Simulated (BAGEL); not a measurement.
# PBE0/6-31G(d) (density fitting with cc-pvqz-jkfit, spherical functions) run of C4H8 (cis-2-butene)

Aim: the energy change on altering one bond length of C4H8 (cis-2-butene) at PBE0/6-31G* (density fitting with cc-pvqz-jkfit, spherical functions), from 2 runs. 

The results are computed with BAGEL 1.2.2.

**What was measured.**

From NIST CCCBDB, for the gas: dipole moment 0.26 D.

How close the calculation comes is told below.

## (1) The molecule

The species is C4H8 (12 atoms), meant as a singlet with charge 0. SMILES: `C/C=C\C`. The shape is that of a PBE0-D4/def2-TZVP optimisation.

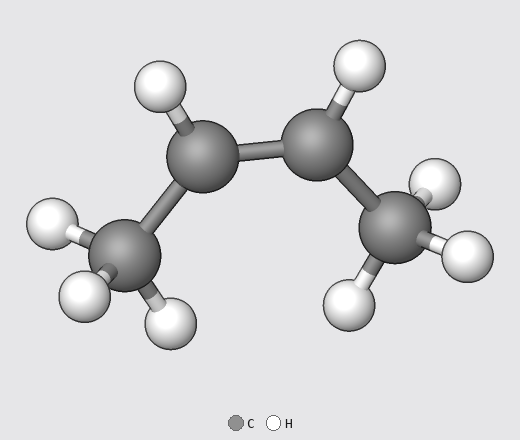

Viewed from a chosen angle; carbon grey, hydrogen white.

## (2) A single-point energy at PBE0/6-31G(d) (density fitting with cc-pvqz-jkfit, spherical functions)

Contents of input.json:

```json
{ "bagel" : [

{
  "title" : "molecule",
  "basis" : "6-31gs.json",
  "df_basis" : "cc-pvqz-jkfit",
  "angstrom" : "true",
  "geometry" : [
    { "atom" : "C", "xyz" : [      -1.021990,       1.259800,      -0.102080 ] },
    { "atom" : "C", "xyz" : [      -0.674530,       0.097590,       0.764880 ] },
    { "atom" : "C", "xyz" : [       0.275700,      -0.810920,       0.562050 ] },
    { "atom" : "C", "xyz" : [       1.227960,      -0.891580,      -0.582400 ] },
    { "atom" : "H", "xyz" : [      -2.064420,       1.199680,      -0.431230 ] },
    { "atom" : "H", "xyz" : [      -0.924520,       2.199130,       0.451770 ] },
    { "atom" : "H", "xyz" : [      -0.394570,       1.329310,      -0.990670 ] },
    { "atom" : "H", "xyz" : [      -1.277230,      -0.006670,       1.664540 ] },
    { "atom" : "H", "xyz" : [       0.382190,      -1.593540,       1.310170 ] },
    { "atom" : "H", "xyz" : [       1.119850,      -1.844880,      -1.109860 ] },
    { "atom" : "H", "xyz" : [       1.088360,      -0.090460,      -1.308280 ] },
    { "atom" : "H", "xyz" : [       2.263210,      -0.847470,      -0.228900 ] }
  ]
},

{
  "title" : "ks",
  "xc_func" : "pbe0"
},

{
  "title" : "print",
  "file" : "orbitals.molden",
  "orbitals" : "true"
}

]}
```

The basis set 6-31G* is read from a file made from the Basis Set Exchange's data (not shown).

Command:

```bash
$ BAGEL_NUM_THREADS=1 BAGEL input.json > input.out
```

What it wrote:

```text
* using 1 threads per process

  ===============================================================
  ===============================================================

  *** Geometry ***

  { "atom" : "C", "xyz" : [     -1.931281,      2.380677,     -0.192903 ] },
  { "atom" : "C", "xyz" : [     -1.274677,      0.184418,      1.445414 ] },
  { "atom" : "C", "xyz" : [      0.520997,     -1.532417,      1.062121 ] },
  { "atom" : "C", "xyz" : [      2.320508,     -1.684842,     -1.100576 ] },
  { "atom" : "H", "xyz" : [     -3.901188,      2.267067,     -0.814907 ] },
  { "atom" : "H", "xyz" : [     -1.747090,      4.155753,      0.853722 ] },
  { "atom" : "H", "xyz" : [     -0.745629,      2.512032,     -1.872095 ] },
  { "atom" : "H", "xyz" : [     -2.413615,     -0.012604,      3.145525 ] },
  { "atom" : "H", "xyz" : [      0.722234,     -3.011354,      2.475862 ] },
  { "atom" : "H", "xyz" : [      2.116210,     -3.486318,     -2.097331 ] },
  { "atom" : "H", "xyz" : [      2.056702,     -0.170945,     -2.472291 ] },
  { "atom" : "H", "xyz" : [      4.276847,     -1.601486,     -0.432558 ] },

  Number of auxiliary basis functions:      832

  Since a DF basis is specified, we compute 2- and 3-index integrals:
    o Being stored without compression. Storage requirement is 0.035 GB

  Number of basis functions:       72
  Number of electrons      :       32

    * METHOD: MOLECULE                             0.79

  *** Kohn-Sham DFT ***

    * Removing 22706 points whose weight is below 1.00e-10
    * Grid points: 156166

  === Nuclear Repulsion ===
   117.9967491280

       - DIIS with orbital gradients will be used.

  === KS iteration (pbe0 / 6-31gs.json) ===
      0       -123.45855012          0.16408814           0.41
      1       -128.82193304          0.11637572           0.38
      2       -108.87009787          0.20117978           0.38
      3       -146.51290127          0.17028715           0.38
      4       -149.37283344          0.14222945           0.39
      5       -150.13467879          0.13631114           0.39
      6       -152.15509840          0.11300133           0.39
      7       -140.67734901          0.14500498           0.38
      8       -155.61521748          0.06049800           0.39
      9       -156.93901616          0.01377634           0.39
     10       -156.95997789          0.01267402           0.40
     11       -157.01334557          0.00347367           0.39
     12       -157.01673696          0.00119726           0.39
     13       -157.01730027          0.00032884           0.39
     14       -157.01733683          0.00008610           0.38
     15       -157.01733979          0.00001518           0.38
     16       -157.01733987          0.00000266           0.39
     17       -157.01733987          0.00000119           0.39
     18       -157.01733987          0.00000027           0.38
     19       -157.01733987          0.00000013           0.37
     20       -157.01733987          0.00000005           0.37
     21       -157.01733987          0.00000001           0.37
    * SCF iteration converged.

    * Permanent dipole moment:
           (   -0.017593,    -0.031656,     0.059457) a.u.

    * METHOD: KS                                   9.50

    * METHOD: PRINT                                0.01

  ===============================================================
```

Wall time 11 s (1 thread of Arm Neoverse V1, shared host); peak memory 0.52 GiB.

## (3) The distorted shape at the same level

Contents of input.json:

```json
{ "bagel" : [

{
  "title" : "molecule",
  "basis" : "6-31gs.json",
  "df_basis" : "cc-pvqz-jkfit",
  "angstrom" : true,
  "geometry" : [
    { "atom" : "C", "xyz" : [      -1.005771,       1.402821,      -0.022947 ] },
    { "atom" : "C", "xyz" : [      -0.658311,       0.240611,       0.844013 ] },
    { "atom" : "C", "xyz" : [       0.291919,      -0.667899,       0.641183 ] },
    { "atom" : "C", "xyz" : [       1.244179,      -0.748559,      -0.503267 ] },
    { "atom" : "H", "xyz" : [      -2.048201,       1.342701,      -0.352097 ] },
    { "atom" : "H", "xyz" : [      -0.908301,       2.342151,       0.530903 ] },
    { "atom" : "H", "xyz" : [      -0.378351,       1.472331,      -0.911537 ] },
    { "atom" : "H", "xyz" : [      -1.261011,       0.136351,       1.743673 ] },
    { "atom" : "H", "xyz" : [       0.398409,      -1.450519,       1.389303 ] },
    { "atom" : "H", "xyz" : [       1.119850,      -1.844880,      -1.109860 ] },
    { "atom" : "H", "xyz" : [       1.104579,       0.052561,      -1.229147 ] },
    { "atom" : "H", "xyz" : [       2.279429,      -0.704449,      -0.149767 ] }
  ]
},

{
  "title" : "ks",
  "xc_func" : "pbe0"
},

{
  "title" : "print",
  "file" : "orbitals.molden",
  "orbitals" : true
}

]}
```

The basis set 6-31G* is read from a file made from the Basis Set Exchange's data (not shown).

Command:

```bash
$ BAGEL_NUM_THREADS=1 BAGEL input.json > input.out
```

What it wrote:

```text
* using 1 threads per process

  ===============================================================
  ===============================================================

  *** Geometry ***

  { "atom" : "C", "xyz" : [     -1.900632,      2.650947,     -0.043364 ] },
  { "atom" : "C", "xyz" : [     -1.244027,      0.454689,      1.594953 ] },
  { "atom" : "C", "xyz" : [      0.551647,     -1.262146,      1.211660 ] },
  { "atom" : "C", "xyz" : [      2.351158,     -1.414571,     -0.951037 ] },
  { "atom" : "H", "xyz" : [     -3.870539,      2.537337,     -0.665367 ] },
  { "atom" : "H", "xyz" : [     -1.716440,      4.426024,      1.003261 ] },
  { "atom" : "H", "xyz" : [     -0.714980,      2.782302,     -1.722555 ] },
  { "atom" : "H", "xyz" : [     -2.382965,      0.257666,      3.295064 ] },
  { "atom" : "H", "xyz" : [      0.752884,     -2.741084,      2.625402 ] },
  { "atom" : "H", "xyz" : [      2.116210,     -3.486318,     -2.097331 ] },
  { "atom" : "H", "xyz" : [      2.087352,      0.099326,     -2.322751 ] },
  { "atom" : "H", "xyz" : [      4.307497,     -1.331216,     -0.283019 ] },

  Number of auxiliary basis functions:      832

  Since a DF basis is specified, we compute 2- and 3-index integrals:
    o Being stored without compression. Storage requirement is 0.035 GB

  Number of basis functions:       72
  Number of electrons      :       32

    * METHOD: MOLECULE                             0.79

  *** Kohn-Sham DFT ***

    * Removing 22469 points whose weight is below 1.00e-10
    * Grid points: 156403

  === Nuclear Repulsion ===
   117.4093945213

       - DIIS with orbital gradients will be used.

  === KS iteration (pbe0 / 6-31gs.json) ===
      0       -123.49913287          0.16376501           0.41
      1       -128.84960516          0.11553459           0.39
      2       -109.11519786          0.20052822           0.38
      3       -145.73087302          0.17361595           0.38
      4       -147.77581987          0.14865627           0.38
      5       -149.36909050          0.14043482           0.38
      6       -150.41310865          0.13332899           0.38
      7       -136.53918976          0.14158131           0.39
      8       -150.28824966          0.10081846           0.39
      9       -156.81976066          0.02219929           0.38
     10       -156.85277547          0.02012733           0.38
     11       -156.98146406          0.00771853           0.39
     12       -156.99918749          0.00389666           0.38
     13       -157.00511332          0.00119512           0.38
     14       -157.00567035          0.00027964           0.38
     15       -157.00570055          0.00006230           0.38
     16       -157.00570200          0.00000896           0.38
     17       -157.00570203          0.00000408           0.38
     18       -157.00570203          0.00000080           0.38
     19       -157.00570203          0.00000037           0.39
     20       -157.00570203          0.00000011           0.39
     21       -157.00570203          0.00000003           0.39
     22       -157.00570203          0.00000001           0.38
     23       -157.00570203          0.00000000           0.39
    * SCF iteration converged.

    * Permanent dipole moment:
           (   -0.005466,    -0.085355,     0.023776) a.u.

    * METHOD: KS                                  10.24

    * METHOD: PRINT                                0.01

  ===============================================================
```

Run time: 11 s. Hardware: 1 thread of Arm Neoverse V1, shared host; peak memory 0.52 GiB.

## (4) Results

At PBE0/6-31G* (density fitting with cc-pvqz-jkfit, spherical functions):

| quantity | value |
| --- | --- |
| first shape: total energy | -157.01734 Eh |
| first shape: dipole moment | 0.18 D |
| first shape: HOMO energy | -6.65 eV |
| first shape: LUMO energy | 1.25 eV |
| first shape: HOMO–LUMO gap | 7.91 eV |
| distorted shape: total energy | -157.00570 Eh |
| distorted shape: dipole moment | 0.23 D |
| distorted shape: HOMO energy | -6.66 eV |
| distorted shape: LUMO energy | 1.11 eV |
| distorted shape: HOMO–LUMO gap | 7.77 eV |
| energy change with the C4–H10 bond stretched from 1.095 to 1.259 Å | 0.317 eV |

What this shows: With the C4–H10 bond stretched from 1.095 to 1.259 Å the energy rises by 0.32 eV (30.6 kJ/mol). The first shape isn't relaxed at this level, so the change isn't measured from a minimum. Experiment gives 0.26 D for the dipole moment (NIST CCCBDB), so the computed value is 0.08 D (32 %) too low.
